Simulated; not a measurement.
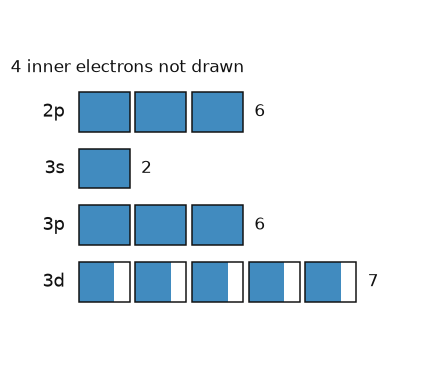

Figure 1. The outer shells as the input fills them: a box for each of the 2l + 1 orbitals, shaded by the share of the shell that is filled, with the electron count at the right.

Atomic calculation for Fe⁺

- system: Fe⁺ (Z = 26, 25 electrons) in the configuration [Ar] 3d7 (high spin).
- method: scalar-relativistic Kohn-Sham, LDA (Slater exchange, Perdew-Wang correlation), spin-polarised, spherical densities, finite nucleus (the in-house radial solver)

### Input file
```
Z 26
configuration [Ar] 3d7
relativity scalar-relativistic
functional lda,pw
spin polarised
nucleus finite rms 3.7377 fm
c 137.035999084
```

Energies in input and log are in hartree, lengths in bohr (the nuclear radius in fm).

Hardware: 1 CPU thread, shared host.

### Log
```
1s      1   1.0000        -256.73846677
2s      1   1.0000         -30.15920876
2p      1   3.0000         -25.75055547
3s      1   1.0000          -3.59713708
3p      1   3.0000          -2.36802614
3d      1   5.0000          -0.46934051
1s      2   1.0000        -256.73819508
2s      2   1.0000         -30.10865099
2p      2   3.0000         -25.71154850
3s      2   1.0000          -3.49078019
3p      2   3.0000          -2.26435325
3d      2   2.0000          -0.37993466
Etot -1270.0005581309244
Ekin 1284.5762080189156
Encl -3036.2651995661067
Eh 535.0632794841408
Exc -53.374846067874145
err 1.3168201776389248e-09
it 17
```

### Orbitals

| orbital | occupation | energy (eV) | ⟨r⟩ (bohr) | outer maximum (bohr) |
| --- | --- | --- | --- | --- |
| 1s up | 1 | −6986.2 | 0.05855 | 0.0383 |
| 1s down | 1 | −6986.2 | 0.05855 | 0.0383 |
| 2s up | 1 | −820.674 | 0.2677 | 0.223 |
| 2s down | 1 | −819.298 | 0.2674 | 0.223 |
| 2p up | 3 | −700.708 | 0.2359 | 0.180 |
| 2p down | 3 | −699.647 | 0.2356 | 0.180 |
| 3s up | 1 | −97.883 | 0.8163 | 0.702 |
| 3s down | 1 | −94.989 | 0.8184 | 0.703 |
| 3p up | 3 | −64.437 | 0.8659 | 0.715 |
| 3p down | 3 | −61.616 | 0.8700 | 0.716 |
| 3d up | 5 | −12.771 | 1.187 | 0.718 |
| 3d down | 2 | −10.339 | 1.266 | 0.726 |

### Slater integrals of the outer shells (hartree)

```
 integral   value
F0(3d,3d)  0.7967
F2(3d,3d)  0.3537
F4(3d,3d)  0.2173
F0(3d,3p)  0.9023
F2(3d,3p)  0.4128
G1(3d,3p)  0.5119
G3(3d,3p)  0.3064
F0(3d,3s)  0.9236
G2(3d,3s)  0.3842
F0(3p,3p)  1.0453
F2(3p,3p)  0.5200
F0(3p,3s)  1.0734
G1(3p,3s)  0.7092
F0(3s,3s)  1.1043
```

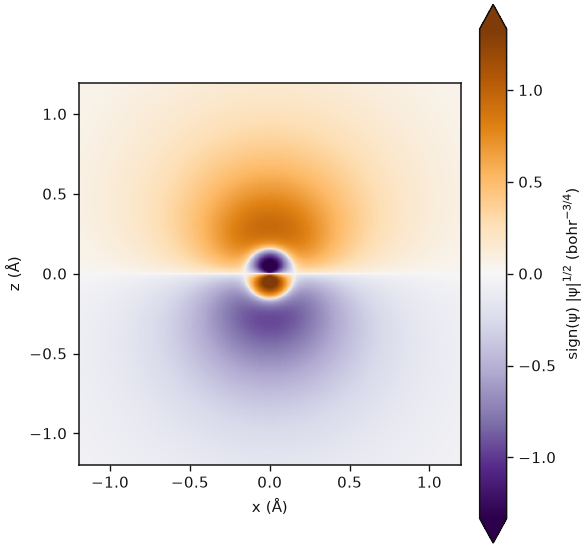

Figure 2. The 3p(z) orbital of up spin. The radial function comes from the spherical calculation and is multiplied by a real spherical harmonic; the overall sign is chosen so that the largest lobe of P(r) is positive; at the scalar-relativistic level it is the large component. In the xz plane through the nucleus, the colour gives the signed square root of ψ. (1 bohr = 0.529 Å.) It has the nodal plane xy and 1 radial node, at r = 0.298 bohr. The outermost maximum of P² lies at 0.715 bohr, ⟨r⟩ = 0.866 bohr, 90 % of the charge lies within 1.34 bohr, and the eigenvalue is −64.4 eV, with 3 electrons in the shell for this spin.

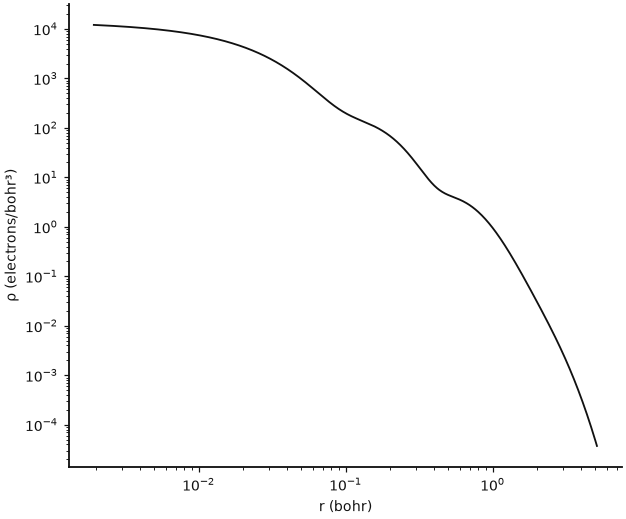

Figure 3. The electron density ρ(r) on a logarithmic scale. The density falls from 12000 electrons/bohr³ at the inner end (r = 0.0019 bohr) to 0.001 at r = 3.48 bohr, a common measure of the size of an atom or ion. The highest occupied orbital, 3d down (⟨r⟩ = 1.27 bohr, −10.3 eV), is also the most diffuse and sets the fall-off far out: over the last part drawn ln ρ falls by 2.0 per bohr, against 2√(−2ε) = 1.7 for the pure exponential. The steps in the slope mark the shells; the radial density has its minima at 0.089 and 0.44 bohr.

### Key numbers

| quantity | value |
| --- | --- |
| outcome | converged |
| total energy | −1270.0006 hartree |
| kinetic energy | 1284.5762 hartree |
| electron–nucleus energy | −3036.2652 hartree |
| Hartree energy | 535.063279 hartree |
| exchange–correlation energy | −53.374846 hartree |
| radius at density 0.001 e/bohr³ | 3.48 bohr |
| SCF iterations | 17 |

The run behind this took 0.19 s of wall time on one thread (processor not recorded).
